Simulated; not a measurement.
## As_Cs in CsLuS2 (R-3m), charge +2

Wanted: the geometry of As_Cs at charge +2 in CsLuS2 (R-3m), and the states that it brings. We take a cell of 24 host atoms with 1 Cs taken out and 1 As put in.

Method: plane-wave PAW DFT, PBEsol; relaxation and single points of a defect supercell at fixed charge in a uniform background.

**1. The structure**

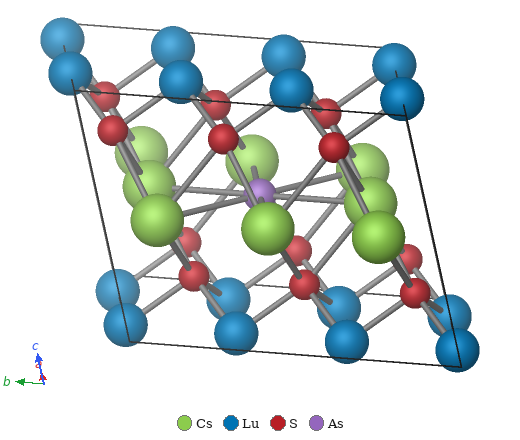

Start, viewed from a free direction; caesium green, lutetium blue, sulfur red, arsenic purple. Some periodic images of atoms are drawn too.

The cell holds 24 atoms: 5 Cs, 6 Lu, 12 S and 1 As. Cell: a = 7.902 Å, b = 11.854 Å, c = 8.230 Å, α = 76.1°, β = 76.1°, γ = 60.0°. It derives from CsLuS2 (space group R-3m). Nearest the centre at fractional (0.500, 0.667, 0.000): As21 at 0.00 Å, S8 at 3.40 Å, S23 at 3.40 Å, S20 at 3.40 Å, S11 at 3.40 Å, S19 at 3.40 Å, S12 at 3.40 Å, Cs1 at 3.95 Å. The cell carries charge +2.

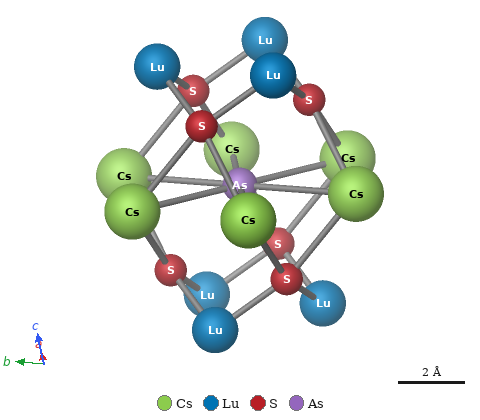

The atoms within 5 Å of the centre.

Coordinates:

```xyz
24
Lattice="-3.9512 6.8437 0.0000 -11.8537 0.0000 0.0000 -1.9756 1.1406 7.9073" Properties=species:S:1:pos:R:3 pbc="T T T"
Cs    0.0000    0.0000    0.0000
Lu   -3.9512    2.2812    3.9537
S    -1.9756    1.1406    2.5226
S    -5.9268    3.4219    5.3847
Cs   -3.9512    0.0000    0.0000
Lu   -7.9024    2.2812    3.9537
S    -5.9268    1.1406    2.5226
S    -9.8780    3.4219    5.3847
Cs   -7.9024    0.0000    0.0000
Lu  -11.8537    2.2812    3.9537
S    -9.8780    1.1406    2.5226
S   -13.8293    3.4219    5.3847
Cs   -1.9756    3.4219    0.0000
Lu   -5.9268    5.7031    3.9537
S    -3.9512    4.5625    2.5226
S    -7.9024    6.8437    5.3847
Cs   -5.9268    3.4219    0.0000
Lu   -9.8780    5.7031    3.9537
S    -7.9024    4.5625    2.5226
S   -11.8537    6.8437    5.3847
As   -9.8780    3.4219    0.0000
Lu  -13.8293    5.7031    3.9537
S   -11.8537    4.5625    2.5226
S   -15.8049    6.8437    5.3847
```

The host's dielectric constants go in as inputs: (5.65, 5.65, 4.94) for the electrons alone, (14.45, 14.45, 10.27) with the ions, computed on the host (DFPT, PBEsol).

The cell's shortest repeat is 7.9 Å.

**2. Relaxing the atoms, PBEsol**

Random displacements of about 0.05 Å break the site symmetry at the start, so that the relaxation can reach a distorted minimum if there is one. Forces are taken at the zone centre alone. The cell holds 2 electrons fewer than the neutral one, with a uniform background that keeps it neutral on the whole.

qp2.relax/input.yaml reads:

```yaml
crystal:
  lattice:
    - [-1.97560958, 3.42185617, 0.0]
    - [-3.95121916, 0.0, 0.0]
    - [-1.97560958, 1.14061872, 7.90731283]
  atoms:
    - { symbol: Cs, position: [0.0, 0.0, 0.0] }
    - { symbol: Lu, position: [0.5, 0.5, 0.5] }
    - { symbol: S, position: [0.22699296, 0.22699296, 0.31902112] }
    - { symbol: S, position: [0.77300704, 0.77300704, 0.68097888] }
  supercell: [2, 3, 1]
  defects: [{ substitution: { at: 20, symbol: As } }]
total_charge: 2
basis:
  ecutwfc: 420
  xc_grid: 2
hamiltonian:
  xc: pbesol
kpoints:
  mp_grid: { grid: [1, 1, 1] }
scf:
  occupations: { method: fixed }
  max_iter: 100
output:
  forces: true
  charged_corrections:
    epsilon: [5.65, 5.65, 4.94]
    static_epsilon: [14.45, 14.45, 10.27]
relax:
  f_tol: 0.03
  max_steps: 80
  random_displacement: { amplitude: 0.05, seed: 9453 }
checkpoint:
  write: "../qp2.relax.run"
  compress: false
  write_wavefunctions: true
  write_every: 100000
```

The run is started by

```sh
$ dft run input.yaml --threads 2 --pin off --max-ram 3768MiB --backend cpu --events-out ev --progress --plain --runs-dir out
```

Numbers of over 12 decimals in the logs are rounded to 6 here.

The log of the run:

```text
[... repeated set-up lines and file paths are left out, and long positions are rounded to six places ...]
Engine: dft, aarch64-unknown-linux-gnu
Pseudopotentials: kind: paw
Pseudopotential: Cs, paw, valence charge 9, recommended cutoff 420 eV (normal), Cs.paw
Pseudopotential: Lu, paw, valence charge 25, recommended cutoff 420 eV (normal), Lu.paw
Pseudopotential: S, paw, valence charge 6, recommended cutoff 420 eV (normal), S.paw
Pseudopotential: As, paw, valence charge 15, recommended cutoff 420 eV (normal), As.paw
Functional definition: PBEsol
  exchange = pbesol_x
  correlation = pbesol_c
Crystal: 24 atoms, lattice volume = 641.465 Å³
Basis set: ecut = 420 eV, 12569 PW (Γ), exchange–correlation on 108×160×120 points (8 copies of the dense FFT grid, shifted against one another)
Bands: 168, of which v1, the nominal top of the filled ones, is band 140 counted from 1 (139 counted from 0)
Symmetry: 1 space group operations
k-points: 1
Non-local potential: Cs, projectors of the file, l = 0: 3, l = 1: 2, l = 2: 2, l = 3: 2
Non-local potential: Lu, projectors of the file, l = 0: 3, l = 1: 2, l = 2: 2, l = 3: 3
Non-local potential: S, projectors of the file, l = 0: 2, l = 1: 2, l = 2: 2
Non-local potential: As, projectors of the file, l = 0: 2, l = 1: 2, l = 2: 3, l = 3: 1
PAW form: soft (Blöchl's): semilocal exchange-correlation on the pseudo side does not see the compensation charge
PAW frozen core: Cs, regenerated for the run's functional, and the local potential with it (the file was generated under x = pbe(κ = 0.804, μ = 0.219515), c = pbe(β = 0.066725))
PAW frozen core: Lu, regenerated for the run's functional, and the local potential with it (the file was generated under x = pbe(κ = 0.804, μ = 0.219515), c = pbe(β = 0.066725))
PAW frozen core: S, regenerated for the run's functional, and the local potential with it (the file was generated under x = pbe(κ = 0.804, μ = 0.219515), c = pbe(β = 0.066725))
PAW frozen core: As, regenerated for the run's functional, and the local potential with it (the file was generated under x = pbe(κ = 0.804, μ = 0.219515), c = pbe(β = 0.066725))
PAW one-centre angular grid: Cs, 194 points (default); XC on 64 Gauss nodes
PAW one-centre angular grid: Lu, 590 points (default); XC on 64 Gauss nodes
PAW one-centre angular grid: S, 110 points (default); XC on 64 Gauss nodes
PAW one-centre angular grid: As, 590 points (default); XC on 64 Gauss nodes
Initial density: superposition of atomic densities (neutral atoms scaled as one to the charged cell's electrons: chi_scale 0, normalization atom), corrected by the library's trained network
Initial wavefunctions: pseudopotential atomic-orbital guess
Functional: x = pbesol(κ = 0.804, μ = 0.123457), c = pbesol(β = 0.046)
SCF iter   1: F=—  HF=-131087.263852 eV  |F-HF|=—  |Δ(HF+E_count)|=         —  Δρ=3.39e-2  dr2=2.42e1  ethr=1.77e-3  ⟨swp⟩=5.0  Hψ=575  notcnv=0  defer=25
preconditioner: auto → Resta (q_TF=auto, 2.376 Å⁻¹)  ε∞=5.9  [insulator: Δε(μ)=0.939 eV  Ē_g=9.820 eV  n_scr=136 (ndim 8)  ℏωp=21.8 eV  f_vac=0.021  ε∞_Penn≈5.9]
SCF iter   2: F=—  HF=-131084.323023 eV  |F-HF|=—  |Δ(HF+E_count)|=    2.94e0  Δρ=2.58e-2  dr2=2.17e1  ethr=1.77e-3  ⟨swp⟩=4.0  Hψ=346  notcnv=0  defer=25
SCF iter   3: F=—  HF=-131083.486995 eV  |F-HF|=—  |Δ(HF+E_count)|=   8.36e-1  Δρ=1.62e-2  dr2=8.73e0  ethr=1.77e-3  ⟨swp⟩=4.0  Hψ=329  notcnv=0  defer=26
SCF iter   4: F=—  HF=-131082.833238 eV  |F-HF|=—  |Δ(HF+E_count)|=   6.54e-1  Δρ=1.06e-2  dr2=3.36e0  ethr=1.77e-3  ⟨swp⟩=2.0  Hψ=150  notcnv=0  defer=26
SCF iter   5: F=—  HF=-131082.531079 eV  |F-HF|=—  |Δ(HF+E_count)|=   3.02e-1  Δρ=4.20e-3  dr2=3.48e-1  ethr=1.20e-3  ⟨swp⟩=3.0  Hψ=330  notcnv=0  defer=26
SCF iter   6: F=—  HF=-131082.592340 eV  |F-HF|=—  |Δ(HF+E_count)|=   6.13e-2  Δρ=8.18e-3  dr2=1.89e0  ethr=1.24e-4  ⟨swp⟩=4.0  Hψ=294  notcnv=0  defer=26  recentre
SCF iter   7: F=—  HF=-131082.525270 eV  |F-HF|=—  |Δ(HF+E_count)|=   6.71e-2  Δρ=3.00e-3  dr2=2.63e-1  ethr=1.24e-4  ⟨swp⟩=4.0  Hψ=286  notcnv=0  defer=26
SCF iter   8: F=—  HF=-131082.518828 eV  |F-HF|=—  |Δ(HF+E_count)|=   6.44e-3  Δρ=9.22e-4  dr2=2.46e-2  ethr=9.41e-5  ⟨swp⟩=2.0  Hψ=288  notcnv=0  defer=26
SCF iter   9: F=—  HF=-131082.518166 eV  |F-HF|=—  |Δ(HF+E_count)|=   6.62e-4  Δρ=1.00e-3  dr2=2.38e-2  ethr=8.78e-6  ⟨swp⟩=4.0  Hψ=433  notcnv=0  defer=26
SCF iter  10: F=—  HF=-131082.517336 eV  |F-HF|=—  |Δ(HF+E_count)|=   8.30e-4  Δρ=5.83e-4  dr2=8.44e-3  ethr=8.50e-6  ⟨swp⟩=3.0  Hψ=268  notcnv=0  defer=26
SCF iter  11: F=—  HF=-131082.517893 eV  |F-HF|=—  |Δ(HF+E_count)|=   5.57e-4  Δρ=2.41e-4  dr2=1.36e-3  ethr=3.01e-6  ⟨swp⟩=1.0  Hψ=148  notcnv=0  defer=26
SCF iter  12: F=—  HF=-131082.517869 eV  |F-HF|=—  |Δ(HF+E_count)|=   2.38e-5  Δρ=1.76e-4  dr2=9.25e-4  ethr=4.84e-7  ⟨swp⟩=2.0  Hψ=226  notcnv=0  defer=25
SCF iter  13: F=-131082.517825 eV  HF=-131082.517832 eV  |F-HF|=6.57e-6  |Δ(HF+E_count)|=   3.68e-5  Δρ=3.31e-5  dr2=1.51e-5  ethr=8.04e-9  ⟨swp⟩=5.0  Hψ=880  notcnv=0
SCF 1 converged in 13 iterations: F = -131082.517825 eV  dr2 = 1.51e-5
  greatest PAW one-centre occupation: 0.999 electrons in one spin orbital (limit 2), on the As atom at site 20 (counted from 0), in its partial waves of l = 2
relax step   1: F+E_penalty+E_count = -131082.51782536 eV  Δ(F+E_penalty+E_count) = +0.000e0 eV  max|allowed force component| = 8.194e-1 eV/Å  Δτ_max = 0.0000 Å  (13 SCF iters, dr2 threshold 2.25e-5 eV, accepted)
[... the SCF cycles and remarks between the steps are left out from here to the last step ...]
relax step   2: F+E_penalty+E_count = -131083.18645933 eV  Δ(F+E_penalty+E_count) = -6.686e-1 eV  max|allowed force component| = 4.152e-1 eV/Å  Δτ_max = 0.1904 Å  (8 SCF iters, dr2 threshold 4.20e-5 eV, accepted)
relax step   3: F+E_penalty+E_count = -131083.48830384 eV  Δ(F+E_penalty+E_count) = -3.018e-1 eV  max|allowed force component| = 7.521e-1 eV/Å  Δτ_max = 0.1961 Å  (8 SCF iters, dr2 threshold 1.08e-5 eV, accepted)
relax step   4: F+E_penalty+E_count = -131083.84897916 eV  Δ(F+E_penalty+E_count) = -3.607e-1 eV  max|allowed force component| = 1.641e0 eV/Å  Δτ_max = 0.1953 Å  (7 SCF iters, dr2 threshold 1.00e-4 eV, accepted)
relax step   5: F+E_penalty+E_count = -131084.39658057 eV  Δ(F+E_penalty+E_count) = -5.476e-1 eV  max|allowed force component| = 2.275e0 eV/Å  Δτ_max = 0.1957 Å  (7 SCF iters, dr2 threshold 1.00e-4 eV, accepted)
relax step   6: F+E_penalty+E_count = -131085.04357679 eV  Δ(F+E_penalty+E_count) = -6.470e-1 eV  max|allowed force component| = 2.001e0 eV/Å  Δτ_max = 0.1991 Å  (7 SCF iters, dr2 threshold 1.00e-4 eV, accepted)
[...]
relax step   9: F+E_penalty+E_count = -131086.23328592 eV  Δ(F+E_penalty+E_count) = -1.600e-1 eV  max|allowed force component| = 5.033e-1 eV/Å  Δτ_max = 0.2000 Å  (9 SCF iters, dr2 threshold 1.15e-5 eV, accepted)
relax step  10: F+E_penalty+E_count = -131086.28781924 eV  Δ(F+E_penalty+E_count) = -5.453e-2 eV  max|allowed force component| = 2.155e-1 eV/Å  Δτ_max = 0.1025 Å  (8 SCF iters, dr2 threshold 2.39e-5 eV, accepted)
relax step  11: F+E_penalty+E_count = -131086.30214281 eV  Δ(F+E_penalty+E_count) = -1.432e-2 eV  max|allowed force component| = 5.023e-2 eV/Å  Δτ_max = 0.0275 Å  (6 SCF iters, dr2 threshold 8.51e-6 eV, accepted)
relax step  12: F+E_penalty+E_count = -131086.30196663 eV  Δ(F+E_penalty+E_count) = +1.762e-4 eV  max|allowed force component| = 5.521e-2 eV/Å  Δτ_max = 0.0429 Å  (9 SCF iters, rejected (line search))
relax step  13: F+E_penalty+E_count = -131086.30214378 eV  Δ(F+E_penalty+E_count) = -9.644e-7 eV  max|allowed force component| = 5.037e-2 eV/Å  Δτ_max = 0.0000 Å  (10 SCF iters, accepted)
relax step  14: F+E_penalty+E_count = -131086.30196233 eV  Δ(F+E_penalty+E_count) = +1.814e-4 eV  max|allowed force component| = 5.545e-2 eV/Å  Δτ_max = 0.0430 Å  (9 SCF iters, rejected (line search))
SCF iter   1: F=—  HF=-131086.305479 eV  |F-HF|=—  |Δ(HF+E_count)|=         —  Δρ=9.75e-4  dr2=6.30e-3  ethr=2.72e-5  ⟨swp⟩=7.0  Hψ=373  notcnv=0  defer=26
SCF iter   2: F=—  HF=-131086.303757 eV  |F-HF|=—  |Δ(HF+E_count)|=   1.72e-3  Δρ=3.86e-4  dr2=1.18e-3  ethr=2.25e-6  ⟨swp⟩=3.0  Hψ=328  notcnv=0  defer=26
SCF iter   3: F=—  HF=-131086.303509 eV  |F-HF|=—  |Δ(HF+E_count)|=   2.48e-4  Δρ=1.64e-4  dr2=1.54e-4  ethr=4.20e-7  ⟨swp⟩=3.0  Hψ=291  notcnv=0  defer=26
SCF iter   4: F=—  HF=-131086.303523 eV  |F-HF|=—  |Δ(HF+E_count)|=   1.41e-5  Δρ=5.66e-5  dr2=2.08e-5  ethr=5.50e-8  ⟨swp⟩=3.0  Hψ=315  notcnv=0  defer=26
SCF iter   5: F=—  HF=-131086.304470 eV  |F-HF|=—  |Δ(HF+E_count)|=   9.47e-4  Δρ=3.06e-5  dr2=6.49e-6  ethr=7.41e-9  ⟨swp⟩=3.0  Hψ=372  notcnv=0  defer=25
SCF iter   6: F=—  HF=-131086.304469 eV  |F-HF|=—  |Δ(HF+E_count)|=   5.49e-7  Δρ=1.28e-5  dr2=1.49e-6  ethr=2.32e-9  ⟨swp⟩=3.0  Hψ=298  notcnv=0  defer=25
SCF iter   7: F=—  HF=-131086.304470 eV  |F-HF|=—  |Δ(HF+E_count)|=   7.25e-7  Δρ=6.03e-6  dr2=2.15e-7  ethr=5.31e-10  ⟨swp⟩=2.0  Hψ=288  notcnv=0  defer=25
SCF iter   8: F=-131086.304470 eV  HF=-131086.304470 eV  |F-HF|=7.60e-8  |Δ(HF+E_count)|=   8.13e-8  Δρ=2.22e-6  dr2=3.72e-8  ethr=3.57e-11  ⟨swp⟩=6.0  Hψ=872  notcnv=0
SCF 15 converged in 8 iterations: F = -131086.304470 eV  dr2 = 3.72e-8
relax step  15: F+E_penalty+E_count = -131086.30447006 eV  Δ(F+E_penalty+E_count) = -2.326e-3 eV  max|allowed force component| = 1.989e-2 eV/Å  Δτ_max = 0.0214 Å  (8 SCF iters, accepted)
NSCF: frozen V_eff on 1 k-points
the band table was solved once a step of the walk had ended and its energy, with any forces and stress, was formed, with the checks that follow a solve (906 applications of the Hamiltonian). They found nothing against the state; [...]
SCF converged after 8 iterations
Free energy (F): -131086.304470 eV
Harris-Foulkes:  -131086.304470 eV  (|F-HF|=7.60e-8)
Internal energy: -131086.304470 eV  (E = F + TS)
E sigma→0 (E₀):  -131086.304470 eV
Fermi energy:    7.491417 eV
--- Per-component energies (eV) ---
  E_band       = -985.681167
  E_kinetic    = 4610.267705
  E_local      = -61279.519950  (includes V_loc(G=0)·N_el)
  E_nonlocal   = 3316.601190
  E_hartree    = 26751.238996
  E_xc         = -3395.014397
  E_vxc        = -3304.335068  (∫ρ·V_xc dr)
  E_paw        = -77248.453432  (= ΣΔE_a)
  E_vpaw       = 2168.834821  (= ΣTr[D̂ρ^β])
  E_aug_tail   = 0.000218  (compensation charges beyond the density's cutoff)
  E_ewald      = -23851.008427
  E_core_change = 9.583626  (= ΣΔE_core)
  E_smearing   = -0.000000  (= −TS)
  E_closure    = 0.000000  (closes the sum)
  E_deformation_potential = 30.456689  (in the stress; not in F)
  Σ components = -131086.304470   (vs F -131086.304470, Δ=0.00e0)
--- Forces (eV/Å), atoms counted from 1 ---
  atom   1  Cs     0.00024140     0.00017876     0.00811781
  atom   2  Lu     0.01342615     0.00499724    -0.01430186
  atom   3  S     -0.01214063    -0.00307126    -0.00543304
  atom   4  S     -0.00980243    -0.00420143     0.00886190
  atom   5  Cs    -0.00117817    -0.00307438     0.00027940
  atom   6  Lu     0.00138361     0.00930694    -0.01989501
  atom   7  S     -0.00421727    -0.00315830     0.00380351
  atom   8  S      0.01071529    -0.00178591    -0.00354978
  atom   9  Cs    -0.00048658     0.00487506    -0.00147126
  atom  10  Lu     0.00064664    -0.00055774    -0.00407435
  atom  11  S     -0.00034890    -0.00341676     0.00708173
  atom  12  S     -0.00651167    -0.00557412    -0.01492889
  atom  13  Cs     0.00127082     0.00080510     0.01276535
  atom  14  Lu     0.01891147     0.01097959    -0.00854965
  atom  15  S     -0.00705200    -0.00259988     0.00084459
  atom  16  S     -0.00250560    -0.00329654     0.00569005
  atom  17  Cs     0.00368644    -0.00359831    -0.00341453
  atom  18  Lu    -0.00566642     0.00818346     0.00012018
  atom  19  S      0.00396190    -0.00772121    -0.00066078
  atom  20  S      0.00088361    -0.00265596     0.00735922
  atom  21  As    -0.00090898    -0.00250752     0.01336329
  atom  22  Lu     0.00185808     0.00662937    -0.00064499
  atom  23  S     -0.00664896     0.00279371     0.00390814
  atom  24  S      0.00048541    -0.00153738     0.00465670
  max |Σ_I F_I| component: 7.23e-5 eV/Å
--- Charged-cell corrections in eV (Makov–Payne, q = +2.000 e, ε = [14.450, 14.450, 10.270]) ---
  F (periodic)     = -131086.304470  (uncorrected; the corrections below are reported, never added to it)
  E_corr1          = +0.723301  (monopole, q²α_M/2ε̄L, of the cell on which ε is isotropic)
  F Makov-Payne    = -131085.581169  (F + E_corr1; no measured alignment; for a localised charge, not one spread in a band: unchecked)
  no potential alignment in this run, which stands beside a crystal: run the host's input off dft write-host-input, and read the two finished runs by dft place-levels (neither reads a slab, a wire or a sheet, whose cell leaves a vacuum)
--- Band table (eV) ---
  k-point 0: bands = ["-47.5429", "-47.3660", "-47.3225", "-47.2381", [... 160 left out ...] "12.8644", "12.9459", "13.0053", "13.1422"]
--- Relaxed structure (15 steps of the walk, 13 accepted, 0 SCFs on fresh bases) ---
  F+E_penalty+E_count = -131086.30447006 eV   max|allowed force component| = 1.989e-2 eV/Å
  atoms:
    - { symbol: Cs, position: [0.003555, -0.005620, 0.010245] }
    - { symbol: Lu, position: [0.238790, 0.181148, 0.499464] }
    - { symbol: S, position: [0.114587, 0.077335, 0.331767] }
    - { symbol: S, position: [0.382875, 0.260830, 0.685391] }
    - { symbol: Cs, position: [-0.003328, 0.332382, 0.008276] }
    - { symbol: Lu, position: [0.275304, 0.484014, 0.486235] }
    - { symbol: S, position: [0.113191, 0.412803, 0.324610] }
    - { symbol: S, position: [0.401550, 0.596785, 0.701279] }
    - { symbol: Cs, position: [-0.010428, 0.667719, 0.009323] }
    - { symbol: Lu, position: [0.243561, 0.836607, 0.487869] }
    - { symbol: S, position: [0.119062, 0.726974, 0.338888] }
    - { symbol: S, position: [0.405154, 0.890840, 0.705546] }
    - { symbol: Cs, position: [0.501149, -0.007844, 0.011077] }
    - { symbol: Lu, position: [0.755044, 0.161398, 0.513630] }
    - { symbol: S, position: [0.604361, 0.077304, 0.332564] }
    - { symbol: S, position: [0.891281, 0.258957, 0.683394] }
    - { symbol: Cs, position: [0.510535, 0.331362, 0.007524] }
    - { symbol: Lu, position: [0.752062, 0.499367, 0.490638] }
    - { symbol: S, position: [0.615837, 0.408094, 0.326732] }
    - { symbol: S, position: [0.844393, 0.603391, 0.700632] }
    - { symbol: As, position: [0.528736, 0.680003, -0.165945] }
    - { symbol: Lu, position: [0.755087, 0.839444, 0.492125] }
    - { symbol: S, position: [0.611555, 0.744374, 0.330558] }
    - { symbol: S, position: [0.892147, 0.920958, 0.684191] }
```

It took 73 s on 2 threads of Arm Neoverse V2, shared host; peak memory 0.77 GiB; 2.3 min of CPU time.

[end of part 1 of 2]

[Logs are printed without paths, hosts, clocks, repeated set-up lines and the standing remarks that a program may print on its own settings, such as how far it seeks lower states.]

[Hosts, paths, dates, database ids (printed as entryN), source tags and the programs' standing remarks are cut or masked in the printed files.]

[A defect's name tells the site on which it was built; relaxed atoms can leave that site.]

[For some hosts the program warned that the k-mesh of the response run may be too coarse for force constants and the static dielectric constant; such warnings are not shown here.]
